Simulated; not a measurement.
## Single-point calculation of BAs

The run: single-point calculation of BAs (2 atoms in the cell). Method and program: DFT, r2SCAN, plane waves, PAW, spin-polarised.

The structure derives from an entry of the Crystallography Open Database. Figures and captions count atoms from 1; the log counts them from 0 in places.

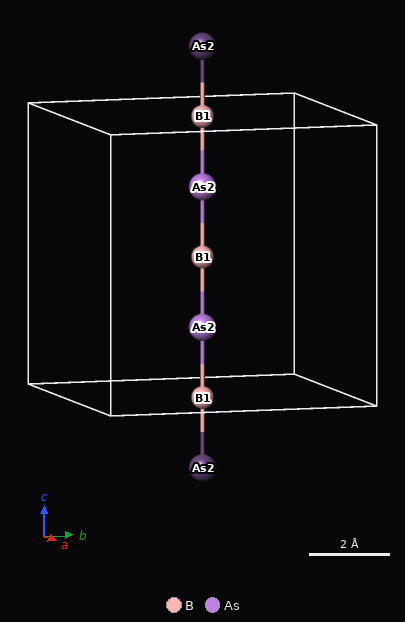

**Figure 1.** The input geometry (ball-and-stick view of the 2 repeat of the cell, with the vacuum cut short, seen slightly off an axis; neighbours outside the cell are drawn fainter; atoms are numbered from 1 in the order of the input). Near neighbours in the crystal (not all of them lie inside the picture): B has 2 As at 1.78 Å; As has 2 B at 1.78 Å.

Input:
```yaml
crystal:
  lattice:
    - [9.0, 0.0, 0.0]
    - [0.0, 9.3, 0.0]
    - [0.0, 0.0, 3.5594731762]
  atoms:
    - { symbol: B, position: [0.5, 0.5, -0.0174997983], spin: 0.5 }
    - { symbol: As, position: [0.5, 0.5, 0.4824997983], spin: 0.5 }
basis:
  ecutwfc: 500
kpoints:
  mp_grid: { grid: [1, 1, 17] }
hamiltonian:
  xc: r2scan
scf:
  occupations: { method: gaussian, width: 0.05 }
output:
  forces: true
  eigenvalues: true
  stress: true
magnetization:
  spin_polarized: true
accuracy: medium
```

Launched with:
```bash
dft run input.yaml --threads 2 --pin off --max-ram 5120MiB --backend cpu --events-out ev --progress --plain --runs-dir out
```

The program's output:
```
Warning: the atoms were moved onto the symmetric positions of the space group found under crystal.symmetry.tolerance 1.0e-5 (fractional; no operation is sought that the atoms, as they stand in a round, miss by more than twice it, and no atom is moved by as much as it), and the run uses the moved positions. Before a round's move an operation carried an atom to 1.44e-6 Å from where it should land, the largest such distance. Atom 0 (counting from 0) moved farthest, by 7.18e-7 Å; the longest move in fractions of the cell, of whichever atom, is 0.02 of the tolerance, in 1 round. To run the atoms as typed, lower crystal.symmetry.tolerance until the operations that they miss are no longer found, or set crystal.symmetry.detect: false (a key that needs symmetry detection or time reversal refuses this as the deck is read). The positions used, in the order of the run's atom list: position: [0.5, 0.5, -0.01749999999999998]; position: [0.5, 0.5, 0.4825];
Engine: dft, x86_64-unknown-linux-gnu
Pseudopotentials: kind: paw
Pseudopotential: B, paw, valence charge 3, recommended cutoff 500 eV (meta_gga), B.paw
Pseudopotential: As, paw, valence charge 15, recommended cutoff 500 eV (meta_gga), As.paw
Functional definition: r2SCAN
  parameter k0 = 0.174
  parameter k1 = 0.065
  parameter a1 = 4.9479
  exchange = r2scan_x(k0 = k0, k1 = k1, a1 = a1)
  correlation = r2scan_c
Crystal: 2 atoms, lattice volume = 297.928 Å³
Basis set: ecut = 500 eV, 7573 PW (Γ), exchange–correlation on 288×288×108 points (64 copies of the dense FFT grid, shifted against one another)
Bands: 14, of which v1, the nominal top of the filled ones, is band 9 counted from 1 (8 counted from 0)
Symmetry: 8 space group operations
Space group: Pmmm (ITA 47), of the structure as read, at distance tolerance 6.7e-5 Å
Magnetic group: BNS 47.249 (UNI 347), of the structure as read, at distance tolerance 6.7e-5 Å
k-points: 9 of 17
Non-local potential: B, projectors of the file, l = 0: 2, l = 1: 2, l = 2: 1
Non-local potential: As, projectors of the file, l = 0: 2, l = 1: 2, l = 2: 3, l = 3: 1
PAW form: soft (Blöchl's): semilocal exchange-correlation on the pseudo side does not see the compensation charge
PAW frozen core: B, regenerated for the run's functional (the file was generated under x = pbe(κ = 0.804, μ = 0.2195149727645171), c = pbe(β = 0.06672455060314922))
PAW frozen core: As, regenerated for the run's functional (the file was generated under x = pbe(κ = 0.804, μ = 0.2195149727645171), c = pbe(β = 0.06672455060314922))
PAW one-centre angular grid: B, 302 points (default); XC on 160 Gauss nodes
PAW one-centre angular grid: As, 590 points (default); XC on 160 Gauss nodes
Initial density: superposition of atomic densities (neutral atoms: chi_scale 0, normalization atom)
Starting moments: Σ|m| = 1 μB on 2 of 2 sites
Initial wavefunctions: pseudopotential atomic-orbital guess
Functional: x = r2scan, c = r2scan; τ floored in thin density (d = 2e-4 eV/Å³)
SCF iter   1: F=—  HF=-5018.169968 eV  |F-HF|=—  |Δ(HF+E_count)|=         —  Δρ=1.59e-2 (↑1.43e-2 ↓1.59e-2)  dr2=1.51e0  dr2_τ=4.35e-2  dr2_m=3.66e-1  M=0.000 μB ∫|m|=0.291 μB  β_m=0.30  ethr=3.10e-3  ⟨swp⟩=6.2  Hψ=1500  notcnv=0
preconditioner: auto → Resta (q_TF=auto, 1.709 Å⁻¹)  ε∞=1.3  [insulator: Δε(μ)=0.265 eV  Ē_g=9.160 eV  σ=0.050 eV  W_gap=1.00  n_scr=20 (ndim 8)  ℏωp=5.3 eV  f_vac=0.745  D(μ)=0.00/eV (n_scr^D=0)  ε∞_Penn≈1.3  vacuum switching on, ρ_ref=6.1e-3 e/Å³]
spin=Collinear: Resta preconditioning applied to the charge; magnetization (m = ρ↑ − ρ↓) channel mixes plain (no charge-response kernel on spin).
SCF iter   2: F=—  HF=-5017.946240 eV  |F-HF|=—  |Δ(HF+E_count)|=   2.24e-1  Δρ=1.04e-2 (↑9.39e-3 ↓1.04e-2)  dr2=3.43e-1  dr2_τ=1.08e-3  dr2_m=1.81e-1  M=0.000 μB ∫|m|=0.230 μB  β_m=0.30  ethr=3.10e-3  ⟨swp⟩=3.1  Hψ=550  notcnv=0  defer=17  κ⁻¹=1.0e0(r=1)
SCF iter   3: F=—  HF=-5017.915977 eV  |F-HF|=—  |Δ(HF+E_count)|=   3.03e-2  Δρ=6.77e-3 (↑6.43e-3 ↓6.77e-3)  dr2=1.02e-1  dr2_τ=2.30e-4  dr2_m=8.95e-2  M=0.000 μB ∫|m|=0.214 μB  β_m=0.30  ethr=1.91e-3  ⟨swp⟩=2.7  Hψ=347  notcnv=0  defer=17  κ⁻¹=7.0e-2(r=2)
SCF iter   4: F=—  HF=-5017.917420 eV  |F-HF|=—  |Δ(HF+E_count)|=   1.44e-3  Δρ=4.21e-3 (↑4.21e-3 ↓3.95e-3)  dr2=5.70e-3  dr2_τ=6.00e-5  dr2_m=4.39e-2  M=0.000 μB ∫|m|=0.202 μB  β_m=0.30  ethr=5.69e-4  ⟨swp⟩=3.1  Hψ=511  notcnv=0  defer=17  κ⁻¹=5.6e-4(r=3)
SCF iter   5: F=—  HF=-5017.927935 eV  |F-HF|=—  |Δ(HF+E_count)|=   1.05e-2  Δρ=2.92e-3 (↑2.73e-3 ↓2.92e-3)  dr2=1.46e-3  dr2_τ=3.21e-5  dr2_m=2.16e-2  M=0.000 μB ∫|m|=0.197 μB  β_m=0.30  ethr=3.17e-5  ⟨swp⟩=2.6  Hψ=526  notcnv=0  defer=17  κ⁻¹=2.7e-5(r=4)
SCF iter   6: F=—  HF=-5017.932209 eV  |F-HF|=—  |Δ(HF+E_count)|=   4.27e-3  Δρ=2.00e-3 (↑1.97e-3 ↓2.00e-3)  dr2=6.04e-5  dr2_τ=1.13e-5  dr2_m=1.07e-2  M=0.000 μB ∫|m|=0.186 μB  β_m=0.30  ethr=8.13e-6  ⟨swp⟩=2.9  Hψ=409  notcnv=0  defer=17  κ⁻¹=7.7e-6(r=5)
SCF iter   7: F=—  HF=-5017.934686 eV  |F-HF|=—  |Δ(HF+E_count)|=   2.48e-3  Δρ=1.41e-3 (↑1.41e-3 ↓1.40e-3)  dr2=1.68e-5  dr2_τ=3.16e-6  dr2_m=5.37e-3  M=0.000 μB ∫|m|=0.177 μB  β_m=0.30  ethr=3.36e-7  ⟨swp⟩=2.1  Hψ=474  notcnv=0  defer=17
Mixer restart at iter 7: flushing history
spin-set hold released at iteration 7 (site moments contracting): the magnetisation degrees of freedom join the quasi-Newton model from the next iteration; the mixer history was flushed
SCF iter   8: F=—  HF=-5017.936003 eV  |F-HF|=—  |Δ(HF+E_count)|=   1.32e-3  Δρ=9.97e-4 (↑9.97e-4 ↓9.96e-4)  dr2=3.65e-6  dr2_τ=1.92e-6  dr2_m=2.71e-3  M=0.000 μB ∫|m|=0.169 μB  β_m=0.30  ethr=9.31e-8  ⟨swp⟩=2.9  Hψ=439  notcnv=0  defer=17  κ⁻¹=1.0e0(r=1)
SCF iter   9: F=—  HF=-5017.937756 eV  |F-HF|=—  |Δ(HF+E_count)|=   1.75e-3  Δρ=1.84e-4 (↑1.79e-4 ↓1.84e-4)  dr2=1.68e-7  dr2_τ=4.61e-7  dr2_m=8.98e-5  M=0.000 μB ∫|m|=0.143 μB  β_m=0.30  ethr=2.03e-8  ⟨swp⟩=3.4  Hψ=545  notcnv=0  defer=17  κ⁻¹=8.3e-4(r=2)
SCF iter  10: F=—  HF=-5017.937950 eV  |F-HF|=—  |Δ(HF+E_count)|=   1.94e-4  Δρ=1.72e-4 (↑1.72e-4 ↓1.66e-4)  dr2=2.61e-7  dr2_τ=3.28e-7  dr2_m=7.80e-5  M=0.000 μB ∫|m|=0.134 μB  β_m=0.30  ethr=5.56e-10  ⟨swp⟩=12.4  Hψ=1564  notcnv=0  κ⁻¹=1.3e-4(r=3)
SCF iter  11: F=—  HF=-5017.939035 eV  |F-HF|=—  |Δ(HF+E_count)|=   1.09e-3  Δρ=8.30e-5 (↑8.30e-5 ↓7.07e-5)  dr2=7.28e-7  dr2_τ=6.73e-8  dr2_m=1.59e-5  M=0.000 μB ∫|m|=0.058 μB  β_m=0.30  ethr=9.35e-10  ⟨swp⟩=5.6  Hψ=767  notcnv=0  κ⁻¹=3.0e-5(r=4)
SCF iter  12: F=—  HF=-5017.939222 eV  |F-HF|=—  |Δ(HF+E_count)|=   1.86e-4  Δρ=5.26e-5 (↑5.26e-5 ↓4.69e-5)  dr2=5.50e-7  dr2_τ=4.19e-8  dr2_m=6.63e-6  M=0.000 μB ∫|m|=0.027 μB  β_m=0.30  ethr=9.35e-10  ⟨swp⟩=4.9  Hψ=619  notcnv=0  κ⁻¹=2.6e-5(r=5)
SCF iter  13: F=—  HF=-5017.939299 eV  |F-HF|=—  |Δ(HF+E_count)|=   7.73e-5  Δρ=1.52e-5 (↑1.47e-5 ↓1.52e-5)  dr2=6.38e-7  dr2_τ=1.02e-8  dr2_m=5.05e-7  M=0.000 μB ∫|m|=0.007 μB  β_m=0.30  ethr=9.35e-10  ⟨swp⟩=4.6  Hψ=579  notcnv=0  defer=2  κ⁻¹=1.5e-5(r=6)
SCF iter  14: F=—  HF=-5017.939303 eV  |F-HF|=—  |Δ(HF+E_count)|=   4.08e-6  Δρ=8.28e-6 (↑4.60e-6 ↓8.28e-6)  dr2=4.15e-7  dr2_τ=3.01e-9  dr2_m=5.62e-8  M=0.000 μB ∫|m|=0.002 μB  β_m=0.30  ethr=9.35e-10  ⟨swp⟩=3.2  Hψ=464  notcnv=0  defer=4  κ⁻¹=4.4e-6(r=7)
SCF iter  15: F=—  HF=-5017.939303 eV  |F-HF|=—  |Δ(HF+E_count)|=   3.86e-7  Δρ=2.92e-6 (↑2.35e-6 ↓2.92e-6)  dr2=2.90e-8  dr2_τ=2.28e-10  dr2_m=1.41e-8  M=0.000 μB ∫|m|=0.000 μB  β_m=0.30  ethr=5.56e-10  ⟨swp⟩=7.2  Hψ=1240  notcnv=0  κ⁻¹=3.8e-6(r=8)
SCF iter  16: F=—  HF=-5017.939303 eV  |F-HF|=—  |Δ(HF+E_count)|=   1.10e-7  Δρ=2.41e-6 (↑2.41e-6 ↓2.01e-6)  dr2=9.27e-8  dr2_τ=6.97e-10  dr2_m=7.08e-10  M=0.000 μB ∫|m|=0.000 μB  β_m=0.30  ethr=1.61e-10  ⟨swp⟩=4.9  Hψ=845  notcnv=0  κ⁻¹=4.0e-7(r=8)
SCF iter  17: F=—  HF=-5017.939303 eV  |F-HF|=—  |Δ(HF+E_count)|=   1.92e-8  Δρ=4.37e-7 (↑4.37e-7 ↓4.34e-7)  dr2=1.22e-9  dr2_τ=1.39e-11  dr2_m=3.91e-10  M=0.000 μB ∫|m|=0.000 μB  β_m=0.30  ethr=1.61e-10  ⟨swp⟩=4.3  Hψ=711  notcnv=0  κ⁻¹=3.7e-6(r=8)
SCF iter  18: F=—  HF=-5017.939303 eV  |F-HF|=—  |Δ(HF+E_count)|=   2.61e-9  Δρ=3.07e-7 (↑2.82e-7 ↓3.07e-7)  dr2=1.48e-9  dr2_τ=1.09e-11  dr2_m=6.01e-11  M=0.000 μB ∫|m|=0.000 μB  β_m=0.30  ethr=6.77e-12  ⟨swp⟩=3.1  Hψ=583  notcnv=0  κ⁻¹=1.2e-6(r=8)
SCF iter  19: F=-5017.939303 eV  HF=-5017.939303 eV  |F-HF|=1.46e-11  |Δ(HF+E_count)|=  4.37e-11  Δρ=5.10e-8 (↑4.29e-8 ↓5.10e-8)  dr2=7.88e-13  dr2_τ=5.02e-14  dr2_m=5.86e-12  M=0.000 μB ∫|m|=0.000 μB  ethr=6.77e-12  ⟨swp⟩=3.2  Hψ=599  notcnv=0
SCF 1 converged in 19 iterations: F = -5017.939303 eV  dr2 = 7.88e-13
  greatest PAW one-centre occupation: 0.999 electrons in one spin orbital (limit 2), on the As atom at site 1 (counted from 0), in its partial waves of l = 2
```

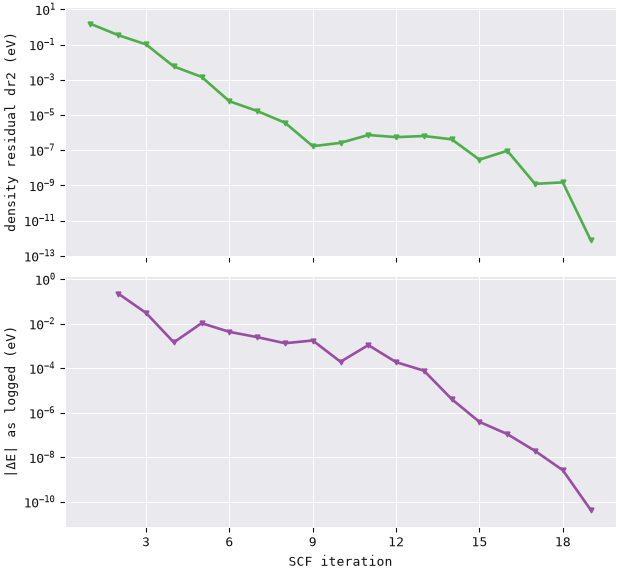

**Figure 2.** Convergence of the self-consistent field: density residual dr2 and size of the energy change against the SCF iteration. The residual falls unevenly and jumps up by a factor of two or more 2 times on the way down.

```
WARN: the starting moments were not kept: the SCF closed with an absolute magnetisation of 1.5e-5 μB, where they sum to 1 μB in size (2 sites). That is at most 0.1 of that sum. Measured as dr2_m measures the in/out step, that magnetisation stands 2.9e-11 eV from none, at or under the dr2_threshold of 1.0e-7 eV: it is no larger than a step whose dr2_m would equal this threshold. The system may hold no moment; this SCF shows only that its start led to no more than that. To try another start: raise the starting moments (crystal.atoms[].spin, magnetization.per_species, magnetization.initial_magnetization, or on a non-collinear deck that types none of these the spinor_matrix: blocks that start its atoms; where the total moment is fixed, keep their sum and leave initial_magnetization as it is; typed ones take the place of any that the run laid by itself, positive ones on a crystal's lanthanoids without a Hubbard term where scf.initial_density.shell_occupations: [] is typed) or, if the notice of its spin-set hold's release reads "site moments contracting" or "site moments show no strong build", lengthen the hold (scf.mixing.spin_hold: { on: { confirm: 4 } }). Each may lead to a state that holds a moment. A second SCF, from the converged charge density, with the starting moments and any scf.initial_density.shell_occupations laid on it anew, would have followed, and was not run: the deck does not ask for one (magnetization.retry_lost_moments is false, the default). To let it run, set magnetization.retry_lost_moments: true and run the deck again, where that key's refused combinations let it; where memory then withholds it, that run's warning says so.
this state was not tested for a lower state beside it, because the mixer in use, unlike msr1, does not test its closes by its own steps (another_mixer; see scf.mixing.algorithm and scf.lower_state_search)
SCF converged after 19 iterations
Magnetization: 0.0000 μB (9.0000 up, 9.0000 down)
Absolute magnetization: 0.0000 μB (∫|ρ↑−ρ↓|, with the PAW one-centre terms)
Spin contamination: 0.0000 ħ² per cell (⟨S²⟩ above its minimum at these occupations)
Per-site moments (μB) at R_I (Å): [(-3.081170286262362e-6, 0.7341413425912501), (1.3483118154669814e-6, 0.7341413425912501)]
Free energy (F): -5017.939303 eV
Harris-Foulkes:  -5017.939303 eV  (|F-HF|=1.46e-11)
Internal energy: -5017.939303 eV  (E = F + TS)
E sigma→0 (E₀):  -5017.939303 eV
Fermi energy:    -3.695210 eV
--- Per-component energies (eV) ---
  E_band       = -480.352525
  E_kinetic    = 146.912677
  E_local      = -4625.044941  (includes V_loc(G=0)·N_el)
  E_nonlocal   = -657.523778
  E_hartree    = 2277.054659
  E_xc         = -101.835188
  E_vxc        = -121.385411  (∫ρ·V_xc dr)
  E_paw        = -1928.851856  (= ΣΔE_a)
  E_vpaw       = 215.452215  (= ΣTr[D̂ρ^β])
  E_aug_tail   = -0.000007  (compensation charges beyond the density's cutoff)
  E_vtau       = 7.127395  (kinetic-family band-sum trace: ∫τ·v_τ [+ j·A + Jᵃ·Aᵃ] dr)
  E_ewald      = -127.175020
  E_core_change = -1.475850  (= ΣΔE_core)
  E_smearing   = -0.000000  (= −TS)
  E_closure    = -0.000000  (closes the sum)
  Σ components = -5017.939303   (vs F -5017.939303, Δ=0.00e0)
--- Forces (eV/Å), atoms counted from 1 ---
  atom   1  B     -0.00000000     0.00000000     0.00000000
  atom   2  As     0.00000000     0.00000000     0.00000000
  max |Σ_I F_I| component: 3.16e-30 eV/Å
--- Stress (GPa, compression-positive) ---
        0.007194       0.000000       0.000000
        0.000000       0.004774       0.000000
        0.000000       0.000000       0.000969
  P = ⅓ Tr σ = 0.0043 GPa (0.043 kbar)
--- Band table (eV; the first three rows and the last of 18) ---
  k-point 0 ↑: bands = ["-40.2647", "-40.1309", "-40.1308", "-40.1095", "-40.1095", "-17.0441", "-9.4494", "-6.8983", "-6.8980", "-1.9799", "0.7150", "2.2063", "2.6755", "2.7769"]
  k-point 1 ↑: bands = ["-40.2650", "-40.1310", "-40.1310", "-40.1095", "-40.1095", "-17.0165", "-9.5895", "-6.8538", "-6.8536", "-1.7872", "0.7566", "2.2481", "2.6417", "2.7146"]
  k-point 2 ↑: bands = ["-40.2658", "-40.1314", "-40.1314", "-40.1095", "-40.1095", "-16.9343", "-9.9668", "-6.7207", "-6.7205", "-1.2565", "0.8829", "2.1813", "2.1894", "2.3733"]
  k-point 8 ↓: bands = ["-40.2728", "-40.1350", "-40.1349", "-40.1093", "-40.1093", "-15.8407", "-12.8303", "-4.2295", "-4.2292", "-3.1612", "-3.1610", "2.4191", "3.6467", "4.7545"]
```

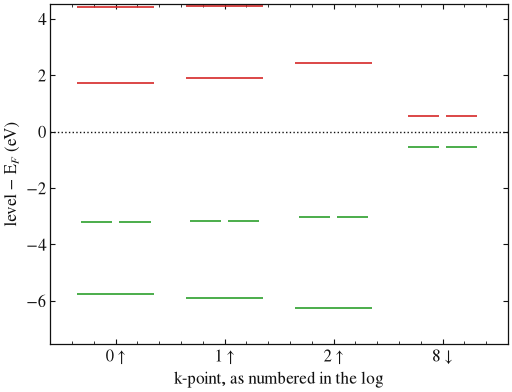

**Figure 3.** Kohn–Sham levels near the Fermi level (dotted) at the few k-points that the log prints; levels within 0.02 eV of each other stand side by side. Among these points the highest filled and lowest empty levels are 1.07 eV apart, which is the gap on the mesh.

Results in brief:

| quantity | value |
| --- | --- |
| outcome | converged |
| electrons treated | 18 |
| free energy | −5017.9393 eV |
| Fermi energy | −3.695 eV |
| gap on the k-point mesh | 1.07 eV |
| net moment of the cell | 0.00 μB |
| integrated absolute moment | 0.00 μB |
| largest force (length of the vector) | under 0.001 eV/Å |
| hardware | 2 threads of Intel Xeon @ 2.50GHz (Skylake/Cascade Lake), 189 GiB of memory available, shared host |
| wall time | 73 s (CPU time 2.1 min) |
| peak memory | 1.1 GiB |

Remarks:

Settings chosen away from the usual ones: accuracy set to medium. The program warns: some starting moments were not kept; the state was not tested for a lower one; the structure was made exactly symmetric.
